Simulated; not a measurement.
**KCl (Fm-3m): H_Cl, q = −1**

Wanted: the geometry of H_Cl at charge −1 in KCl (Fm-3m), and the states that it brings. We take a cell of 54 host atoms with 1 Cl taken out and 1 H put in.

Calculated with an electronic-structure code; plane-wave PAW DFT, PBEsol; relaxation and single points of a defect supercell at fixed charge in a uniform background.

## 1. The structure

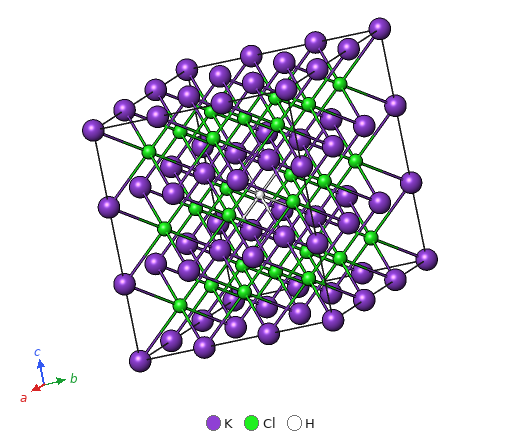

The starting structure, seen slightly off an axis (potassium purple, chlorine green, hydrogen white). Bonds to atoms that aren't drawn are left out. Some periodic images of atoms are drawn too.

The cell holds 54 atoms: 27 K, 26 Cl and 1 H. Its edges and angles: a = 13.243 Å, b = 13.243 Å, c = 13.243 Å, α = 60.0°, β = 60.0°, γ = 60.0°. It derives from KCl (space group Fm-3m). Nearest the centre at fractional (0.500, 0.500, 0.500): H28 at 0.00 Å, K51 at 3.12 Å, K47 at 3.12 Å, K35 at 3.12 Å, K45 at 3.12 Å, K29 at 3.12 Å, K33 at 3.12 Å, Cl16 at 4.41 Å. The cell carries charge −1.

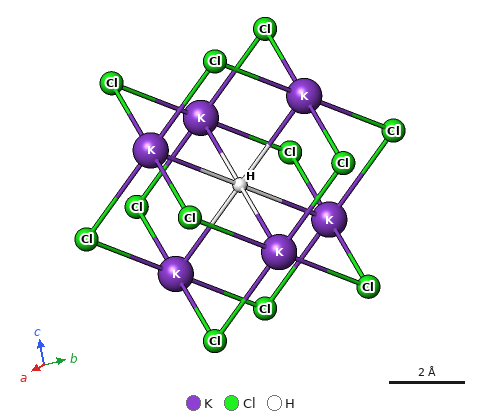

The atoms within 5 Å of the centre.

Screening for the image-charge correction: ε∞ = 2.38, ε0 = 5.25, from a response run on this crystal (DFPT, PBEsol) at that run's own cell.

The cell's shortest repeat is 13.2 Å.

The total moment is held at 1 μB.

## 2. Geometry, PBEsol

Each atom starts 0.05 Å or so off its site in a random direction: a symmetric start keeps its symmetry, and would miss off-centre moves and Jahn–Teller distortions. Forces are taken at one point at (¼, ¼, ¼). The cell holds 1 electron more than the neutral one, with a uniform background that keeps it neutral on the whole. The electron count is odd, so at least one spin is unpaired; this run locks the moment at 1 μB.

qm1_M1.relax/input.yaml reads:

```yaml
crystal:
  lattice:
    - [0.0, 9.36444517, 9.36444517]
    - [9.36444517, 0.0, 9.36444517]
    - [9.36444517, 9.36444517, 0.0]
  atoms:
    - { symbol: K, position: [0.0, 0.0, 0.0] }
    - { symbol: Cl, position: [0.16666667, 0.16666667, 0.16666667] }
    - { symbol: K, position: [0.0, 0.0, 0.33333333] }
    - { symbol: Cl, position: [0.16666667, 0.16666667, 0.5] }
    - { symbol: K, position: [0.0, 0.0, 0.66666667] }
    - { symbol: Cl, position: [0.16666667, 0.16666667, 0.83333333] }
    - { symbol: K, position: [0.0, 0.33333333, 0.0] }
    - { symbol: Cl, position: [0.16666667, 0.5, 0.16666667] }
    - { symbol: K, position: [0.0, 0.33333333, 0.33333333] }
    - { symbol: Cl, position: [0.16666667, 0.5, 0.5] }
    - { symbol: K, position: [0.0, 0.33333333, 0.66666667] }
    - { symbol: Cl, position: [0.16666667, 0.5, 0.83333333] }
    - { symbol: K, position: [0.0, 0.66666667, 0.0] }
    - { symbol: Cl, position: [0.16666667, 0.83333333, 0.16666667] }
    - { symbol: K, position: [0.0, 0.66666667, 0.33333333] }
    - { symbol: Cl, position: [0.16666667, 0.83333333, 0.5] }
    - { symbol: K, position: [0.0, 0.66666667, 0.66666667] }
    - { symbol: Cl, position: [0.16666667, 0.83333333, 0.83333333] }
    - { symbol: K, position: [0.33333333, 0.0, 0.0] }
    - { symbol: Cl, position: [0.5, 0.16666667, 0.16666667] }
    - { symbol: K, position: [0.33333333, 0.0, 0.33333333] }
    - { symbol: Cl, position: [0.5, 0.16666667, 0.5] }
    - { symbol: K, position: [0.33333333, 0.0, 0.66666667] }
    - { symbol: Cl, position: [0.5, 0.16666667, 0.83333333] }
    - { symbol: K, position: [0.33333333, 0.33333333, 0.0] }
    - { symbol: Cl, position: [0.5, 0.5, 0.16666667] }
    - { symbol: K, position: [0.33333333, 0.33333333, 0.33333333] }
    - { symbol: H, position: [0.5, 0.5, 0.5] }
    - { symbol: K, position: [0.33333333, 0.33333333, 0.66666667] }
    - { symbol: Cl, position: [0.5, 0.5, 0.83333333] }
    - { symbol: K, position: [0.33333333, 0.66666667, 0.0] }
    - { symbol: Cl, position: [0.5, 0.83333333, 0.16666667] }
    - { symbol: K, position: [0.33333333, 0.66666667, 0.33333333] }
    - { symbol: Cl, position: [0.5, 0.83333333, 0.5] }
    - { symbol: K, position: [0.33333333, 0.66666667, 0.66666667] }
    - { symbol: Cl, position: [0.5, 0.83333333, 0.83333333] }
    - { symbol: K, position: [0.66666667, 0.0, 0.0] }
    - { symbol: Cl, position: [0.83333333, 0.16666667, 0.16666667] }
    - { symbol: K, position: [0.66666667, 0.0, 0.33333333] }
    - { symbol: Cl, position: [0.83333333, 0.16666667, 0.5] }
    - { symbol: K, position: [0.66666667, 0.0, 0.66666667] }
    - { symbol: Cl, position: [0.83333333, 0.16666667, 0.83333333] }
    - { symbol: K, position: [0.66666667, 0.33333333, 0.0] }
    - { symbol: Cl, position: [0.83333333, 0.5, 0.16666667] }
    - { symbol: K, position: [0.66666667, 0.33333333, 0.33333333] }
    - { symbol: Cl, position: [0.83333333, 0.5, 0.5] }
    - { symbol: K, position: [0.66666667, 0.33333333, 0.66666667] }
    - { symbol: Cl, position: [0.83333333, 0.5, 0.83333333] }
    - { symbol: K, position: [0.66666667, 0.66666667, 0.0] }
    - { symbol: Cl, position: [0.83333333, 0.83333333, 0.16666667] }
    - { symbol: K, position: [0.66666667, 0.66666667, 0.33333333] }
    - { symbol: Cl, position: [0.83333333, 0.83333333, 0.5] }
    - { symbol: K, position: [0.66666667, 0.66666667, 0.66666667] }
    - { symbol: Cl, position: [0.83333333, 0.83333333, 0.83333333] }
  host:
    repeats: [3, 3, 3]
    atoms:
      - { symbol: K, position: [0.0, 0.0, 0.0] }
      - { symbol: Cl, position: [0.5, 0.5, 0.5] }
total_charge: -1
basis:
  ecutwfc: 420
  xc_grid: 2
hamiltonian:
  xc: pbesol
kpoints:
  mp_grid: { grid: [1, 1, 1], shift: [0.25, 0.25, 0.25] }
magnetization:
  spin_polarized: true
  initial_magnetization: 1
  spin_locking: { lock_magnetization: hard }
scf:
  occupations: { method: fixed }
  max_iter: 80
output:
  forces: true
  charged_corrections:
    epsilon: 2.38
    static_epsilon: 5.25
    defect_position: [0.5, 0.5, 0.5]
relax:
  f_tol: 0.02
  max_steps: 80
  random_displacement: { amplitude: 0.05, seed: 4316 }
checkpoint:
  write: "../qm1_M1.relax.run"
  compress: false
  write_wavefunctions: true
  write_every: 100000
```

Launch:

```console
$ dft run input.yaml --threads 4 --pin off --max-ram 14131MiB --backend cpu --events-out ev --progress --plain --runs-dir out
```

Numbers of over 12 decimals in the logs are rounded to 6 here.

The log of the run:

```text
[... repeated set-up lines and file paths are left out, and long positions are rounded to six places ...]
Engine: dft, aarch64-unknown-linux-gnu
Pseudopotentials: kind: paw
Pseudopotential: K, paw, valence charge 9, recommended cutoff 420 eV (normal), K.paw
Pseudopotential: Cl, paw, valence charge 7, recommended cutoff 420 eV (normal), Cl.paw
Pseudopotential: H, paw, valence charge 1, recommended cutoff 420 eV (normal), H.paw
Functional definition: PBEsol
  exchange = pbesol_x
  correlation = pbesol_c
Crystal: 54 atoms, lattice volume = 1642.389 Å³
Basis set: ecut = 420 eV, 32143 PW (Γ), exchange–correlation on 180×180×180 points (8 copies of the dense FFT grid, shifted against one another)
Bands: 268, of which v1, the nominal top of the filled ones, is band 214 counted from 1 (213 counted from 0)
Symmetry: 1 space group operations
k-points: 1
Non-local potential: K, projectors of the file, l = 0: 3, l = 1: 2, l = 2: 2
Non-local potential: Cl, projectors of the file, l = 0: 2, l = 1: 2, l = 2: 2
Non-local potential: H, projectors of the file, l = 0: 2, l = 1: 1
PAW form: soft (Blöchl's): semilocal exchange-correlation on the pseudo side does not see the compensation charge
PAW frozen core: K, regenerated for the run's functional, and the local potential with it (the file was generated under x = pbe(κ = 0.804, μ = 0.219515), c = pbe(β = 0.066725))
PAW frozen core: Cl, regenerated for the run's functional, and the local potential with it (the file was generated under x = pbe(κ = 0.804, μ = 0.219515), c = pbe(β = 0.066725))
PAW one-centre angular grid: K, 110 points (default); XC on 64 Gauss nodes
PAW one-centre angular grid: Cl, 110 points (default); XC on 64 Gauss nodes
PAW one-centre angular grid: H, 110 points (default); XC on 64 Gauss nodes
Initial density: superposition of atomic densities (chi_scale 0.1, normalization cell, long waves kept (reshape's long-wave potential 0.26 eV rms))
Starting moments: Σ|m| = 1 μB on 54 of 54 sites
Initial wavefunctions: pseudopotential atomic-orbital guess
Functional: x = pbesol(κ = 0.804, μ = 0.123457), c = pbesol(β = 0.046)
SCF iter   1: F=—  HF=-68650.080888 eV  |F-HF|=—  |Δ(HF+E_count)|=         —  Δρ=2.41e-2 (↑2.38e-2 ↓2.41e-2)  dr2=6.61e1  dr2_m=6.14e-3  M=1.000 μB ∫|m|=1.000 μB  β_m=0.30  ethr=3.10e-3  ⟨swp⟩=5.0  Hψ=1550  notcnv=0  defer=104
preconditioner: auto → Resta (q_TF=auto, 2.180 Å⁻¹)  ε∞=3.7  [insulator: Δε(μ)=0.147 eV  Ē_g=6.981 eV  n_scr=282 (ndim 8)  ℏωp=11.6 eV  f_vac=0.000  ε∞_Penn≈3.7]
spin=Collinear: Resta preconditioning applied to the charge; magnetization (m = ρ↑ − ρ↓) channel mixes plain (no charge-response kernel on spin).
SCF iter   2: F=—  HF=-68634.067329 eV  |F-HF|=—  |Δ(HF+E_count)|=    1.60e1  Δρ=1.34e-2 (↑1.31e-2 ↓1.34e-2)  dr2=2.32e1  dr2_m=2.67e-3  M=1.000 μB ∫|m|=1.002 μB  β_m=0.50  ethr=3.10e-3  ⟨swp⟩=4.0  Hψ=1013  notcnv=0  defer=102
SCF iter   3: F=—  HF=-68625.094939 eV  |F-HF|=—  |Δ(HF+E_count)|=    8.97e0  Δρ=3.43e-3 (↑3.31e-3 ↓3.43e-3)  dr2=1.38e0  dr2_m=4.24e-4  M=1.000 μB ∫|m|=1.022 μB  β_m=0.75  ethr=3.10e-3  ⟨swp⟩=3.0  Hψ=1014  notcnv=0  defer=102
SCF iter   4: F=—  HF=-68624.849530 eV  |F-HF|=—  |Δ(HF+E_count)|=   2.45e-1  Δρ=9.53e-4 (↑9.36e-4 ↓9.53e-4)  dr2=8.89e-2  dr2_m=2.36e-5  M=1.000 μB ∫|m|=1.039 μB  β_m=0.80  ethr=3.24e-4  ⟨swp⟩=5.5  Hψ=1384  notcnv=0  defer=105
SCF iter   5: F=—  HF=-68624.878408 eV  |F-HF|=—  |Δ(HF+E_count)|=   2.89e-2  Δρ=2.73e-4 (↑2.73e-4 ↓2.71e-4)  dr2=7.39e-3  dr2_m=5.91e-6  M=1.000 μB ∫|m|=1.043 μB  β_m=0.90  ethr=2.08e-5  ⟨swp⟩=5.0  Hψ=753  notcnv=0  defer=106
SCF iter   6: F=—  HF=-68624.883744 eV  |F-HF|=—  |Δ(HF+E_count)|=   5.34e-3  Δρ=6.39e-5 (↑6.39e-5 ↓6.07e-5)  dr2=2.75e-4  dr2_m=9.54e-7  M=1.000 μB ∫|m|=1.043 μB  β_m=0.92  ethr=1.73e-6  ⟨swp⟩=3.5  Hψ=675  notcnv=0  defer=106
SCF iter   7: F=—  HF=-68624.884106 eV  |F-HF|=—  |Δ(HF+E_count)|=   3.62e-4  Δρ=2.01e-5 (↑2.01e-5 ↓1.89e-5)  dr2=2.54e-5  dr2_m=8.16e-8  M=1.000 μB ∫|m|=1.043 μB  β_m=0.95  ethr=6.44e-8  ⟨swp⟩=4.0  Hψ=868  notcnv=0  defer=105
SCF iter   8: F=-68624.884148 eV  HF=-68624.884147 eV  |F-HF|=1.49e-6  |Δ(HF+E_count)|=   4.07e-5  Δρ=3.38e-6 (↑3.38e-6 ↓3.16e-6)  dr2=9.56e-7  dr2_m=4.81e-9  M=1.000 μB ∫|m|=1.043 μB  ethr=2.34e-9  ⟨swp⟩=4.0  Hψ=1346  notcnv=0
SCF 1 converged in 8 iterations: F = -68624.884148 eV  dr2 = 9.56e-7
  greatest PAW one-centre occupation: 0.987 electrons in one spin orbital (limit 2), on the K atom at site 10 (counted from 0), in its partial waves of l = 0
relax step   1: F+E_penalty+E_count = -68624.88414830 eV  Δ(F+E_penalty+E_count) = +0.000e0 eV  max|allowed force component| = 1.803e-1 eV/Å  Δτ_max = 0.0000 Å  (8 SCF iters, dr2 threshold 1.00e-5 eV, accepted)
[... the SCF cycles and remarks between the steps are left out from here to the last step ...]
relax step   2: F+E_penalty+E_count = -68625.03258973 eV  Δ(F+E_penalty+E_count) = -1.484e-1 eV  max|allowed force component| = 6.477e-2 eV/Å  Δτ_max = 0.1217 Å  (6 SCF iters, dr2 threshold 2.03e-6 eV, accepted)
SCF iter   1: F=—  HF=-68625.069158 eV  |F-HF|=—  |Δ(HF+E_count)|=         —  Δρ=5.67e-4 (↑5.49e-4 ↓5.67e-4)  dr2=2.68e-2  dr2_m=5.29e-6  M=1.000 μB ∫|m|=1.043 μB  β_m=0.30  ethr=1.40e-4  ⟨swp⟩=5.0  Hψ=1345  notcnv=0  defer=104
SCF iter   2: F=—  HF=-68625.063738 eV  |F-HF|=—  |Δ(HF+E_count)|=   5.42e-3  Δρ=3.59e-4 (↑3.49e-4 ↓3.59e-4)  dr2=1.14e-2  dr2_m=3.46e-6  M=1.000 μB ∫|m|=1.043 μB  β_m=0.57  ethr=6.27e-6  ⟨swp⟩=4.0  Hψ=591  notcnv=0  defer=104
SCF iter   3: F=—  HF=-68625.060221 eV  |F-HF|=—  |Δ(HF+E_count)|=   3.52e-3  Δρ=9.91e-5 (↑9.91e-5 ↓9.63e-5)  dr2=3.66e-4  dr2_m=1.97e-7  M=1.000 μB ∫|m|=1.043 μB  β_m=0.78  ethr=2.66e-6  ⟨swp⟩=2.0  Hψ=765  notcnv=0  defer=105
SCF iter   4: F=—  HF=-68625.060230 eV  |F-HF|=—  |Δ(HF+E_count)|=   8.94e-6  Δρ=4.05e-5 (↑3.91e-5 ↓4.05e-5)  dr2=1.61e-4  dr2_m=8.29e-8  M=1.000 μB ∫|m|=1.043 μB  β_m=0.69  ethr=8.57e-8  ⟨swp⟩=2.0  Hψ=865  notcnv=0  defer=103
SCF iter   5: F=—  HF=-68625.060169 eV  |F-HF|=—  |Δ(HF+E_count)|=   6.01e-5  Δρ=1.58e-5 (↑1.58e-5 ↓1.58e-5)  dr2=2.33e-5  dr2_m=2.29e-8  M=1.000 μB ∫|m|=1.043 μB  β_m=0.85  ethr=3.77e-8  ⟨swp⟩=2.0  Hψ=682  notcnv=0  defer=101
SCF iter   6: F=—  HF=-68625.057236 eV  |F-HF|=—  |Δ(HF+E_count)|=   2.93e-3  Δρ=1.84e-6 (↑1.73e-6 ↓1.84e-6)  dr2=1.90e-7  dr2_m=4.54e-10  M=1.000 μB ∫|m|=1.043 μB  β_m=0.92  ethr=5.45e-9  ⟨swp⟩=2.0  Hψ=857  notcnv=0  defer=102
SCF iter   7: F=-68625.057236 eV  HF=-68625.057236 eV  |F-HF|=2.26e-9  |Δ(HF+E_count)|=   1.92e-7  Δρ=4.96e-7 (↑4.96e-7 ↓4.92e-7)  dr2=2.00e-8  dr2_m=1.51e-11  M=1.000 μB ∫|m|=1.043 μB  ethr=2.34e-11  ⟨swp⟩=4.5  Hψ=1347  notcnv=0
SCF 3 converged in 7 iterations: F = -68625.057236 eV  dr2 = 2.00e-8
relax step   3: F+E_penalty+E_count = -68625.05723571 eV  Δ(F+E_penalty+E_count) = -2.465e-2 eV  max|allowed force component| = 8.456e-3 eV/Å  Δτ_max = 0.0396 Å  (7 SCF iters, accepted)
NSCF: frozen V_eff on 1 k-points
the search or the solves at the SCF's close seem to have found levels that the self-consistency loop had missed (the run counts 2). By its estimate they hold under 1e-12 electrons; where the run keeps them, the occupations were computed again with them
SCF converged after 7 iterations
Stability checked in part: among states of this total moment the steps that led to this state did not find it unstable. No probe was made; neither looks for a lower state of another moment (fixed_total_moment; see scf.lower_state_search)
Magnetization: 1.0000 μB (214.0000 up, 213.0000 down)
Absolute magnetization: 1.0451 μB (∫|ρ↑−ρ↓|, with the PAW one-centre terms)
Spin contamination: 0.0003 ħ² per cell (⟨S²⟩ above its minimum at these occupations)
Per-site moments (μB) at R_I (Å): [(0.00636043, 1.300037), (0.00223203, 1.285252), (0.00514403, 1.286001), [... 51 left out ...]
Free energy (F): -68625.057236 eV
Harris-Foulkes:  -68625.057236 eV  (|F-HF|=2.26e-9)
Internal energy: -68625.057236 eV  (E = F + TS)
E sigma→0 (E₀):  -68625.057236 eV
Fermi energy:    6.077899 (↑ 6.077899, ↓ 2.574519) eV
--- Per-component energies (eV) ---
  E_band       = -3507.381238
  E_kinetic    = 11073.068617
  E_local      = -22269.584371  (includes V_loc(G=0)·N_el)
  E_nonlocal   = 1120.340478
  E_hartree    = 7452.954818
  E_xc         = -6388.520967
  E_vxc        = -7612.866441  (∫ρ·V_xc dr)
  E_paw        = -37256.684184  (= ΣΔE_a)
  E_vpaw       = -724.249214  (= ΣTr[D̂ρ^β])
  E_aug_tail   = 0.001334  (compensation charges beyond the density's cutoff)
  E_ewald      = -22361.585094
  E_core_change = 4.952134  (= ΣΔE_core)
  E_smearing   = -0.000000  (= −TS)
  E_closure    = -0.000000  (closes the sum)
  E_deformation_potential = -10.049948  (in the stress; not in F)
  Σ components = -68625.057236   (vs F -68625.057236, Δ=0.00e0)
--- Forces (eV/Å), atoms counted from 1 ---
  atom   1  K      0.00321522     0.00450227    -0.00003811
  atom   2  Cl    -0.00297050     0.00316760    -0.00173493
  [... 9 atoms left out ...]
  atom  12  Cl     0.00812932    -0.00076426    -0.00029249
  [... 15 atoms left out ...]
  atom  28  H     -0.00209120    -0.00062889     0.00291119
  atom  29  K     -0.00111024    -0.00018395     0.00171444
  atom  30  Cl     0.00293664     0.00476166     0.00335544
  [... 1 atom left out ...]
  atom  32  Cl     0.00270560    -0.00468480     0.00424991
  atom  33  K     -0.00430987     0.00686283     0.00090317
  [... 1 atom left out ...]
  atom  35  K     -0.00839585    -0.00052766    -0.00669656
  [... 9 atoms left out ...]
  atom  45  K      0.00845600    -0.00064663    -0.00060865
  [... 1 atom left out ...]
  atom  47  K     -0.00013700    -0.00545302    -0.00326456
  [... 3 atoms left out ...]
  atom  51  K     -0.00116055    -0.00093669    -0.00494249
  [... 3 atoms left out ...]
  max |Σ_I F_I| component: 1.11e-5 eV/Å
--- Charged-cell corrections in eV (Makov–Payne, q = -1.000 e, ε = 5.250) ---
  F (periodic)     = -68625.057236  (uncorrected; the corrections below are reported, never added to it)
  E_corr1          = +0.335720  (monopole, q²α_M/2εL)
  F Makov-Payne    = -68624.721516  (F + E_corr1; no measured alignment; for a localised charge, not one spread in a band: unchecked)
  no potential alignment in this run, which stands beside a crystal: run the host's input off dft write-host-input, and read the two finished runs by dft place-levels (neither reads a slab, a wire or a sheet, whose cell leaves a vacuum)
--- Band table (eV) ---
  k-point 0 ↑: bands = ["-26.2132", "-26.2091", "-26.2078", "-26.2056", [... 260 left out ...] "9.2278", "9.2284", "9.5152", "9.5496"]
  k-point 0 ↓: bands = ["-26.2108", "-26.2054", "-26.2052", "-26.2032", [... 260 left out ...] "9.2695", "9.2701", "9.5768", "9.6156"]
--- Relaxed structure (3 steps of the walk, 3 accepted, 0 SCFs on fresh bases) ---
  F+E_penalty+E_count = -68625.05723571 eV   max|allowed force component| = 8.456e-3 eV/Å
  atoms:
    - { symbol: K, position: [0.000622, 8.368236840710367e-5, -0.000402] }
    - { symbol: Cl, position: [0.167037, 0.166873, 0.166880] }
    [... 9 atoms left out ...]
    - { symbol: Cl, position: [0.168863, 0.499698, 0.831745] }
    [... 15 atoms left out ...]
    - { symbol: H, position: [0.500215, 0.499858, 0.500601] }
    - { symbol: K, position: [0.339274, 0.338721, 0.661229] }
    - { symbol: Cl, position: [0.500230, 0.499888, 0.831850] }
    [... 1 atom left out ...]
    - { symbol: Cl, position: [0.500702, 0.831413, 0.168438] }
    - { symbol: K, position: [0.338870, 0.661426, 0.338591] }
    [... 1 atom left out ...]
    - { symbol: K, position: [0.339031, 0.661735, 0.661513] }
    [... 9 atoms left out ...]
    - { symbol: K, position: [0.662069, 0.338304, 0.338386] }
    [... 1 atom left out ...]
    - { symbol: K, position: [0.661857, 0.338773, 0.661537] }
    [... 3 atoms left out ...]
    - { symbol: K, position: [0.662190, 0.661369, 0.338738] }
    [... 3 atoms left out ...]
```

The job ended after 2.2 min (4 threads of Arm Neoverse V1, shared host; peak memory 4.4 GiB; 8.7 min of CPU time).

The steps of the relaxation:

```tsv
step	energy less that of the first step (eV)	largest force component (eV/Å)
1	0.0000	0.1803
2	-0.1484	0.0648
3	-0.1731	0.0085
```

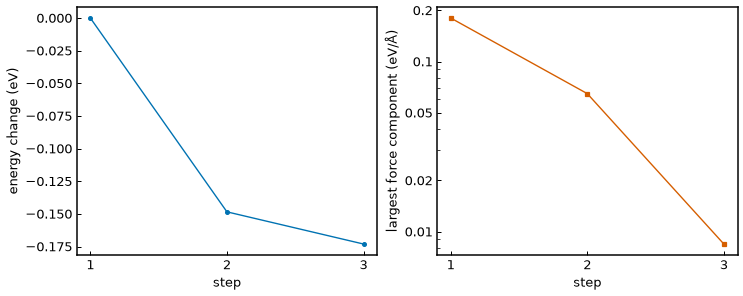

Energy and largest force along the relaxation.

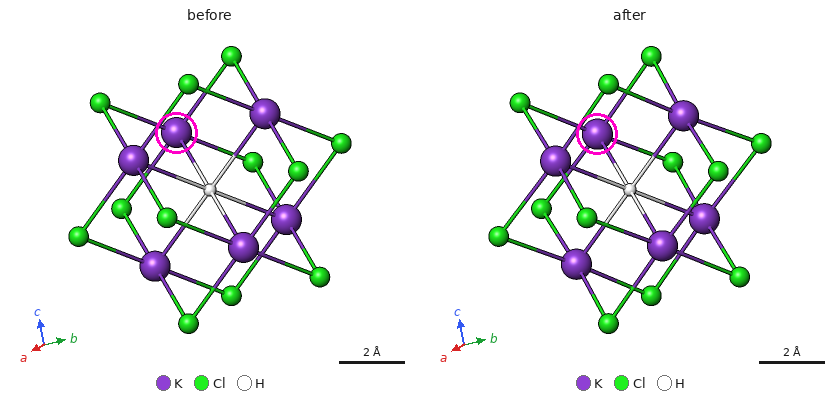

Before and after: the atoms that start within 5 Å of the centre. K29, which moves most, is ringed if it is among them.

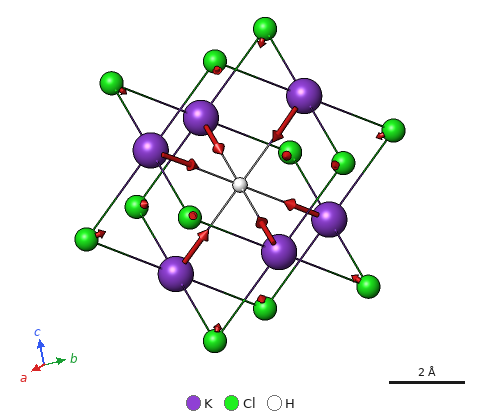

Displacements in the relaxation from the typed sites near the centre, exaggerated, the mean shift taken out; the longest in the cell stands for 0.10 Å.

The atoms that moved most (Å, from the sites as typed, ahead of the random displacement, the mean shift of all atoms taken out):

```tsv
atom	dx	dy	dz	length
K29	-0.001	-0.001	0.102	0.102
K47	0.003	-0.099	0.002	0.099
K51	0.001	0.003	-0.096	0.096
K33	0.000	0.096	-0.001	0.096
K35	-0.094	0.000	0.003	0.095
K45	0.094	-0.001	-0.001	0.094
Cl42	-0.001	-0.036	0.002	0.036
Cl18	-0.036	-0.002	-0.005	0.036
```

The largest force component ends at 0.0085 eV/Å, within the tolerance of 0.02 eV/Å. The energy fell by 0.17 eV, counted from the randomly displaced start.

Neighbours of H28 at the end:

```tsv
atom	distance (Å)
K29	3.016
K47	3.021
K35	3.023
K33	3.028
K51	3.029
K45	3.032
Cl12	4.387
Cl30	4.387
Cl10	4.390
Cl34	4.391
Cl24	4.392
Cl40	4.392
Cl22	4.393
Cl16	4.394
Cl32	4.395
Cl46	4.396
```

(Part 1 of 2 ends here.)

[Logs are printed without paths, hosts, clocks, repeated set-up lines and the standing remarks that a program may print on its own settings, such as how far it seeks lower states.]

[Hosts, paths, dates, database ids (printed as entryN), source tags and the programs' standing remarks are cut or masked in the printed files.]

[A defect's name tells the site on which it was built; relaxed atoms can leave that site.]

[For some hosts the program warned that the k-mesh of the response run may be too coarse for force constants and the static dielectric constant; such warnings are not shown here.]
